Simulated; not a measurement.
# The substitutional impurity Ti_Sr in SrO (Fm-3m) at charge 0, part 2 of 2

One charge state (0) of a substitutional impurity in SrO (Fm-3m), run in a cell of 54 host atoms with 1 Sr taken out and 1 Ti put in.

Plane-wave PAW DFT, r2SCAN; relaxation and single points of a defect supercell.

So far: Set-up; Relaxation, r2SCAN.

In doubt: warnings of the run leave room for a lower electronic state (step 2), so energies may not be the lowest and differences between runs may mislead.

## Step 2: Relaxation, r2SCAN (continued)

Level of this step: plane-wave PAW DFT, r2SCAN; relaxation of all atoms of a defect supercell; PAW set soft_1.

The steps of the relaxation:

```tsv
step	energy less that of the first step (eV)	largest force component (eV/Å)
1	0.0000	1.2386
2	-0.9406	0.6595
3	-1.3834	0.3845
4	-1.5467	0.1485
5	-1.5671	0.1468
6	-1.6062	0.4918
7	-1.4499	1.7740
8	-1.7124	0.4465
9	-1.8255	0.3390
10	-1.9005	0.0654
11	-1.9019	0.0523
12	-1.9029	0.0071
```

Relaxation step 7 was tried and not accepted.

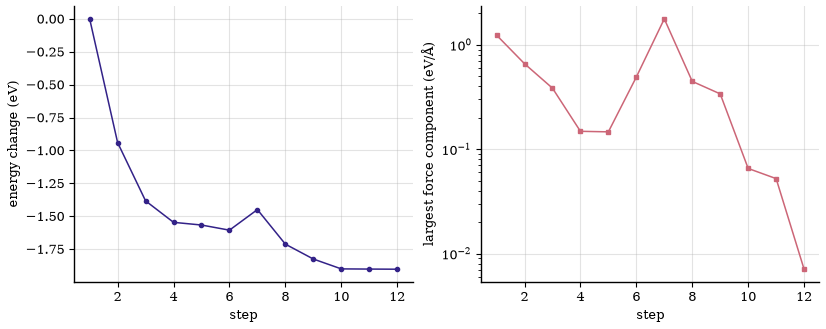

Energy and largest force along the relaxation.

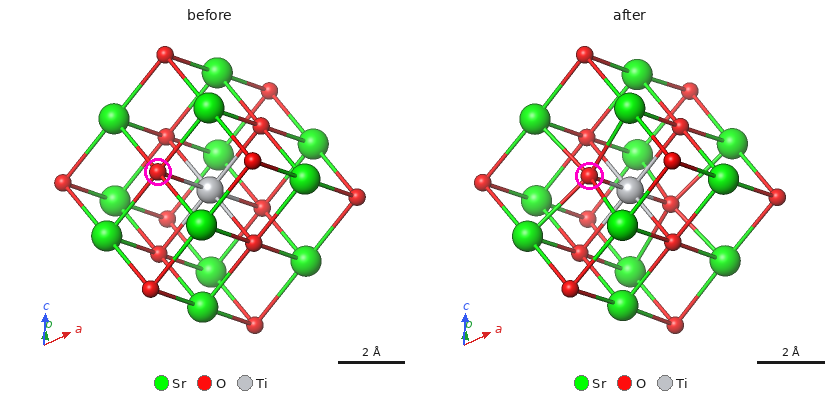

Before and after: the atoms that start within 5 Å of the centre. O30, which moves most, is ringed if it is among them.

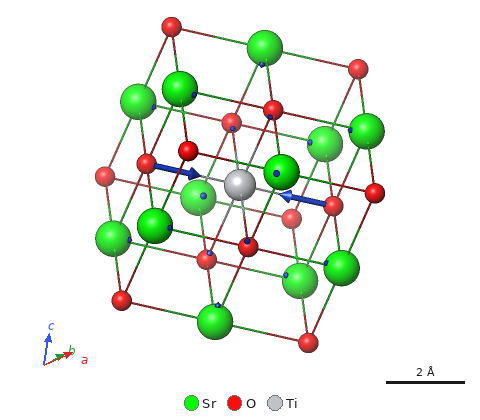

Displacements in the relaxation from the typed sites near the centre, exaggerated; the longest in the cell stands for 0.57 Å.

The atoms that moved most (Å, from the sites as typed, ahead of the random displacement):

```tsv
atom	dx	dy	dz	length
O30	-0.001	0.000	0.574	0.574
O52	-0.003	-0.002	-0.573	0.573
Sr5	0.001	0.001	-0.108	0.108
Sr49	0.000	0.000	0.107	0.107
Sr29	-0.046	-0.046	0.000	0.065
Sr15	-0.044	0.045	0.000	0.063
Sr39	0.045	-0.044	0.000	0.063
Sr25	0.044	0.044	0.000	0.062
```

The largest force component ends at 0.0071 eV/Å, within the tolerance of 0.02 eV/Å. The energy fell by 1.90 eV, counted from the randomly displaced start.

Neighbours of Ti27 at the end:

```tsv
atom	distance (Å)
O30	2.007
O52	2.007
O46	2.512
O34	2.524
O48	2.547
O36	2.552
Sr25	3.573
Sr39	3.582
Sr15	3.589
Sr29	3.597
Sr43	3.599
Sr21	3.599
Sr31	3.602
Sr9	3.602
Sr45	3.609
Sr23	3.610
```

## Step 3: Single point

Defect states can disperse in a cell of this size, so the energy is taken again at a 2×2×2 shifted mesh, on the relaxed structure. This run also reports how far each state near the gap is spread.

The sampling is now a 2×2×2 shifted mesh.

File q0.point/input.yaml:

```yaml
crystal:
  checkpoint: "../q0.relax_smeared.run"
  host: checkpoint
basis:
  ecutwfc: 500
  xc_grid: 2
hamiltonian:
  xc: r2scan
  pseudopotentials: { kind: paw, paw: { folder: soft_1 } }
kpoints:
  mp_grid: { grid: [2, 2, 2], shift: [0.5, 0.5, 0.5] }
scf:
  occupations: { method: fermi_dirac, width: 0.01 }
  max_iter: 100
output:
  forces: true
  eigenvalues: true
  charged_corrections:
    epsilon: 3.86
    static_epsilon: 21.43
    defect_position: [0.5, 0.5, 0.5]
  eigenstates: { localisation: true }
  populations: true
  band_densities: [{ bands: [v1, v1] }, { bands: [c1, c1] }]
  write_density: true
  write_potential: true
  volumetric_format: npy
checkpoint:
  read: "../q0.relax_smeared.run"
  write: "../q0.point.run"
  compress: false
  write_wavefunctions: false
  write_every: 100000
```

Started as:

```
$ dft run input.yaml --threads 4 --pin off --max-ram 15073MiB --backend cpu --events-out ev --progress --plain --runs-dir out
```

Numbers of over 12 decimals in the logs are rounded to 6 here.

The log of the run:

```text
[...]
crystal.checkpoint: the structure is that of <dir>, a `relax` run, at its step 12: its result, under r2scan at a charge of 0 e; 54 atoms read, 0 with a starting moment; crystal.structure_sha256 for this input is
[...]
Crystal: 54 atoms, lattice volume = 927.516 Å³
Basis set: ecut = 500 eV, 23505 PW (Γ), exchange–correlation on 160×160×160 points (8 copies of the dense FFT grid, shifted against one another)
Bands: 271, of which v1, the nominal top of the filled ones, is band 217 counted from 1 (216 counted from 0)
Symmetry: 1 space group operations
[...]
k-points: 4 of 8 (time reversal used)
[...]
Stability of the state it starts from, as read at its close in the unpolarized treatment: not read negative (Ritz values of 1 − χ₀K, real part plus size of imaginary part, from 1.1 to 1.5, by its mixing steps under no symmetry)
[...]
SCF iter   8: F=-110377.129666 eV  HF=-110377.129666 eV  |F-HF|=4.95e-8  |Δ(HF+E_count)|=   1.02e-7  Δρ=2.86e-6  dr2=9.75e-8  dr2_τ=4.57e-9  ethr=2.30e-11  ⟨swp⟩=22.0  Hψ=11138  notcnv=0
SCF 1 converged in 8 iterations: F = -110377.129666 eV  dr2 = 9.75e-8
[...]
SCF converged after 8 iterations
Free energy (F): -110377.129666 eV
[...]
Internal energy: -110377.129512 eV  (E = F + TS)
E sigma→0 (E₀):  -110377.129589 eV
Entropy (-TS):   -0.000155 eV (-0.003 meV/atom)
Fermi energy:    11.332528 eV
[...]
--- Forces (eV/Å), atoms counted from 1 ---
  atom   1  Sr    -0.00869435    -0.01331834     0.04729356
  atom   2  O     -0.00019456     0.00318174    -0.00241120
  [... 12 atoms left out ...]
  atom  15  Sr    -0.03132617     0.03289838    -0.00126011
  [... 9 atoms left out ...]
  atom  25  Sr     0.00449310     0.00714421     0.00598128
  [... 1 atom left out ...]
  atom  27  Ti     0.00345887     0.00066474    -0.00181127
  [... 1 atom left out ...]
  atom  29  Sr    -0.00267834    -0.00495487    -0.00491706
  atom  30  O     -0.00374169    -0.00394960    -0.03994351
  [... 3 atoms left out ...]
  atom  34  O      0.02561302    -0.03986257     0.00358398
  [... 1 atom left out ...]
  atom  36  O      0.04490070    -0.02577809    -0.00147724
  [... 9 atoms left out ...]
  atom  46  O     -0.04797845     0.02471416     0.00014969
  [... 1 atom left out ...]
  atom  48  O     -0.03053636     0.03542220    -0.00017446
  [... 3 atoms left out ...]
  atom  52  O      0.00634070     0.00400394     0.03944705
  [... 2 atoms left out ...]
  max |Σ_I F_I| component: 3.64e-4 eV/Å
--- Band table (eV) ---
[...]
[... further k-points left out ...]
--- Löwdin populations: 54 sites ---
  site symbol       q [e]
     0     Sr      8.3333
     1      O      7.3687
  [... 12 atoms left out ...]
    14     Sr      8.3291
  [... 9 atoms left out ...]
    24     Sr      8.3286
  [... 1 atom left out ...]
    26     Ti     11.0647
  [... 1 atom left out ...]
    28     Sr      8.3285
    29      O      7.1663
  [... 3 atoms left out ...]
    33      O      7.2993
  [... 1 atom left out ...]
    35      O      7.3033
  [... 9 atoms left out ...]
    45      O      7.2976
  [... 1 atom left out ...]
    47      O      7.3025
  [... 3 atoms left out ...]
    51      O      7.1665
  [... 2 atoms left out ...]
  spilling = 0.018431 (of n_electrons = 434.000000)
--- Band densities, each state counted as filled ---
  window                                       electrons  max residual (eV)  cut levels
  bands: [v1, v1]                               2.000000             2.6e-9           0
  bands: [c1, c1]                               2.000000             2.5e-4           0
```

Wall time 1.7 min (4 threads of Intel Xeon Platinum 8223CL at 3.00GHz (Skylake/Cascade Lake), shared host); peak memory 5.8 GiB.

The column dr2 measures how far the density is from self-consistency, as an energy; F and HF (Harris–Foulkes) agree once it is small.

Under r2SCAN at a 2×2×2 shifted mesh the largest force component on this structure is 0.05 eV/Å.

States next to the filling edge at the first k-point, on the run's own zero (eigenstates.tsv). The participation number counts the atoms that a state is spread over, of 54; bands count from 0.

```tsv
spin	band	energy (eV)	occupation	participation	largest share on	share
both	211	7.281	2.00	16.7	O4	0.11
both	212	7.290	2.00	19.0	O4	0.10
both	213	7.295	2.00	17.7	O44	0.11
both	214	7.376	2.00	18.2	O44	0.11
both	215	7.382	2.00	20.1	O44	0.08
both	216	11.153	2.00	2.9	Ti27	0.58
both	217	11.605	0.00	23.0	Ti27	0.17
both	218	11.609	0.00	20.2	Ti27	0.18
both	219	11.930	0.00	33.1	Ti27	0.09
both	220	12.037	0.00	43.7	Ti27	0.05
both	221	12.059	0.00	16.4	Ti27	0.22
```

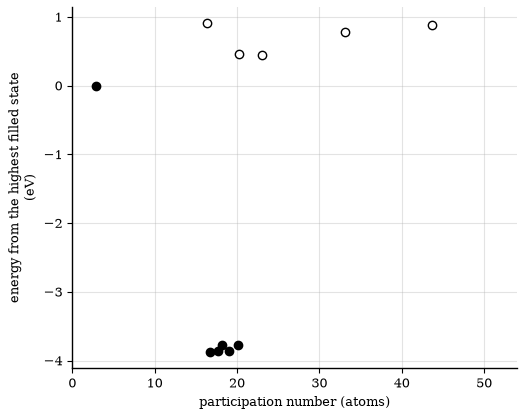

States next to the filling edge at the first k-point: energy against spread. Filled marks are occupied, open marks empty.

Under r2SCAN at the first k-point of a 2×2×2 shifted mesh, the highest filled state is spread over 3 of 54 atoms, and the lowest empty one, 0.45 eV above it, is spread over 23 of 54 atoms.

Löwdin populations of the atoms near the centre, and their excess over far atoms of the same element, which can also hold differences between inequivalent host sites (the log counts sites from 0):

```tsv
atom	distance from the centre (Å)	electrons	excess
Ti27	0.01	11.065	-
O30	2.01	7.166	-0.205
O52	2.01	7.166	-0.205
O46	2.52	7.298	-0.074
O34	2.53	7.299	-0.073
O36	2.54	7.303	-0.069
O48	2.54	7.302	-0.069
Sr15	3.58	8.329	-0.002
```

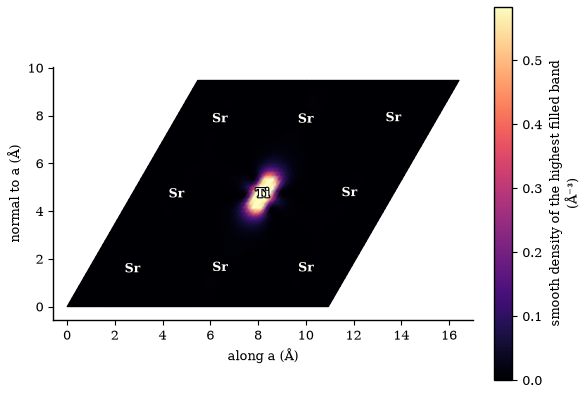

Smooth density of the highest filled band in the ac plane at fractional y = 0.500, through the centre, with atoms of Sr and Ti within 0.45 Å of it.

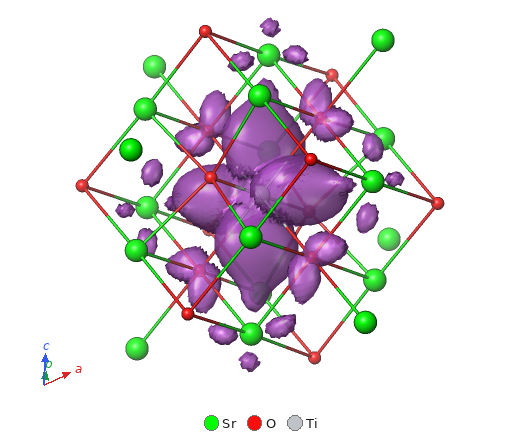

Surface of smooth density of the highest filled band = 0.0064 Å⁻³, which holds about 70 % of the integral of its size. Atoms within 5.5 Å of the centre are drawn. Bonds to atoms that aren't drawn are left out.

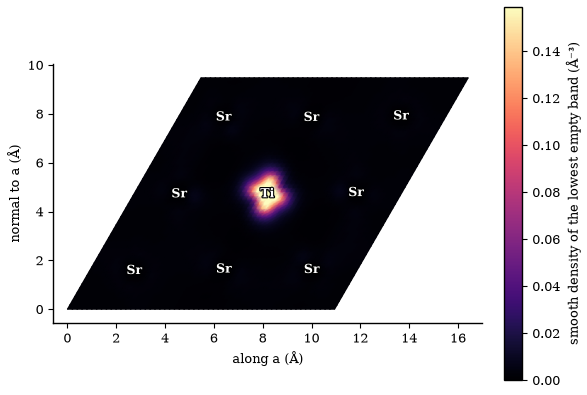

Smooth density of the lowest empty band in the ac plane at fractional y = 0.500, through the centre, with atoms of Sr and Ti within 0.45 Å of it.

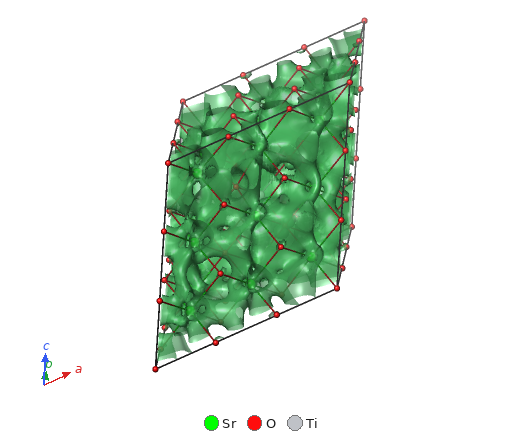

Surface of smooth density of the lowest empty band = 0.002 Å⁻³, which holds about 70 % of the integral of its size. Bonds to atoms that aren't drawn are left out.

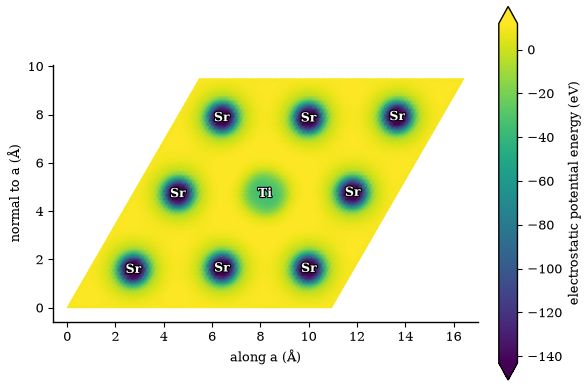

Electrostatic potential energy in the ac plane at fractional y = 0.500, through the centre, with atoms of Sr and Ti within 0.45 Å of it. With pseudopotentials it is smooth inside the atoms' cores, unlike the true potential.

From the caveats of place-levels on the r2SCAN run of this state at a 2×2×2 shifted mesh, each cut to its opening words:

- charge 0: its alignment with the host at atomic sites is doubtful: the cell is too small to show whether the defect's potential has decayed: take a larger one

## Step 4: Results

```json
{
 "charge": "0",
 "total moment": "none, the run has no spin polarisation",
 "energy over the lowest state of this charge, uncorrected": "0.70 eV",
 "energy gained in the first finished relaxation of this state as set up": "1.90 eV, from the randomly displaced start",
 "largest displacement from the ideal sites": "0.57 Å",
 "neighbours of Ti27": "O 2.01, O 2.01, O 2.51, O 2.52, O 2.55, O 2.55 Å",
 "move of Ti27 off its site": "0.01 Å",
 "highest filled state at the first k-point": "spread over 3 of 54 atoms",
 "lowest empty state at the first k-point": "0.45 eV above it, spread over 23 of 54 atoms"
}
```

At charge 0 the cell relaxes by 1.90 eV from its start (a figure that depends in part on that start) in its first finished relaxation; after the last one (r2SCAN) atoms stand up to 0.57 Å from the ideal sites; at the first k-point the highest filled state is spread over 3 of 54 atoms and the lowest empty one lies 0.45 eV above it. place-levels (r2SCAN) holds charge 0 at 2 μB (lowest) and 0 μB (0.70 eV over the lowest), and puts (+1/0) at 3.50 eV and (0/−1) at 3.87 eV above the valence top, with a gap of 3.80 eV. Another run of this charge, with another spin or start, lies 0.70 eV lower under r2SCAN at a 2×2×2 shifted mesh, so this is not the ground state. The energy fell by 1.903 eV from the randomly displaced start; against the sites as typed, O30 ends farthest off, by 0.57 Å. Fixed occupations did not converge here, and a width of 0.01 eV did. What this leaves open: r2SCAN makes the gap too small and tends to spread out bound carriers.

[Logs are printed without paths, hosts, clocks, repeated set-up lines and the standing remarks that a program may print on its own settings, such as how far it seeks lower states.]

[Hosts, paths, dates, database ids (printed as entryN), source tags and the programs' standing remarks are cut or masked in the printed files.]

[A defect's name tells the site on which it was built; relaxed atoms can leave that site.]

[For some hosts the program warned that the k-mesh of the response run may be too coarse for force constants and the static dielectric constant; such warnings are not shown here.]
